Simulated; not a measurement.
Input of the run:

```
crystal:
  lattice:
    - [0.0, 4.0764305777, 6.9354130565]
    - [2.3145711156, 0.0, 6.9354130565]
    - [2.3145711156, 4.0764305777, 0.0]
  atoms:
    - { symbol: Cr, position: [0.3329604462, 0.3329604462, 0.6670395538] }
    - { symbol: Cr, position: [0.6670395538, 0.6670395538, 0.3329604462] }
    - { symbol: Ge, position: [0.6608710871, 0.3391289129, 0.6608710871] }
    - { symbol: Ge, position: [0.991142591, 0.671217, 0.328783] }
    - { symbol: Ge, position: [0.328783, 0.008857409, 0.991142591] }
    - { symbol: Ge, position: [0.3391289129, 0.6608710871, 0.3391289129] }
    - { symbol: Ge, position: [0.671217, 0.991142591, 0.008857409] }
    - { symbol: Ge, position: [0.008857409, 0.328783, 0.671217] }
    - { symbol: Mo, position: [0.0, 0.0, 0.0] }
basis:
  ecutwfc: 420
kpoints:
  mp_grid: { grid: [10, 10, 10] }
  band_path:
    path:
      - [[0.0, 0.0, 0.0], [0.5, 0.0, 0.5], [1.0, 0.5, 0.5], [0.5, 0.5, 0.0], [0.0, 0.0, 0.0], [0.0, 0.35844169, 0.35844169]]
      - [[1.0, 0.64155831, 0.64155831], [1.0, 0.5, 0.5]]
      - [[0.5, 0.0, 0.5], [0.5, 0.19724692, 0.69724692]]
      - [[0.5, 0.80275308, 0.30275308], [0.5, 0.5, 0.0]]
    npoints: 14
hamiltonian:
  xc: pbe
scf:
  occupations: { method: gaussian, width: 0.1 }
  n_extra_bands: 22
output:
  forces: true
  stress: true
  eigenvalues: true
  populations: true
  dos: { projected: true, de: 0.02, nscf_kmesh: { grid: [12, 12, 12] } }
  bader: true
  write_density: true
  write_potential: true
  elf: true
  volumetric_format: npy
```

Launched with:
```bash
dft run input.yaml --threads 4 --pin off --max-ram 8192MiB --backend cpu --events-out ev --progress --plain --runs-dir out
```

Predict the main features of the band structure and density of states. The path is Γ–Y–T–Z–Γ–Σ0|U0–T|Y–C0|A0–Z.

A metal: 2 bands cross the Fermi level along this path. The last band that the electron count would fill rises to 0.17 eV above the Fermi level between Γ and Y, leaving holes there, and the next band dips to 0.26 eV below it at Y, holding electrons: an overlap of 0.43 eV, small enough to call it a semimetal. The density of states at the Fermi level isn't well fixed here: it changes fast, and within 0.3 eV it runs from 1.1 to 5.5 per eV and cell. The tallest peak in the window is at −1.5 eV; by projected weight it is Cr (50 %), Ge (35 %) and Mo (15 %).

The run has no spin polarisation, so a magnetic state may lie lower. The structure is an invented one, so it need not be a known or stable phase.

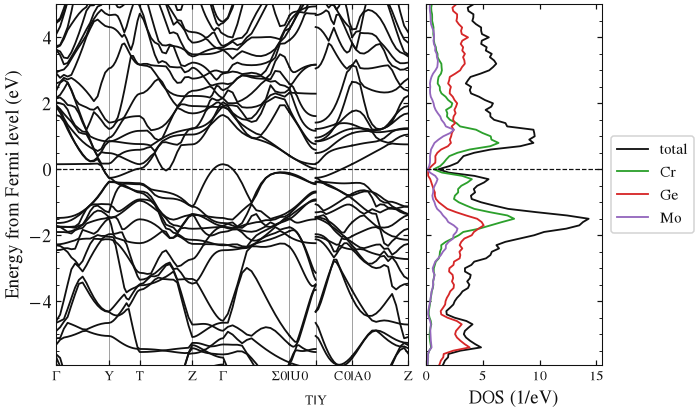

Band structure and density of states. Energies are counted from the Fermi level. The partial curves are projected on Löwdin-orthogonalised atomic shells.

Timing: the PBE single point behind this (9 atoms in its input) took 67 s of wall time on 4 threads of Intel Xeon 6975P-C (Granite Rapids), with a peak memory of 2.2 GiB. The host was shared with other jobs. The program was a development build.
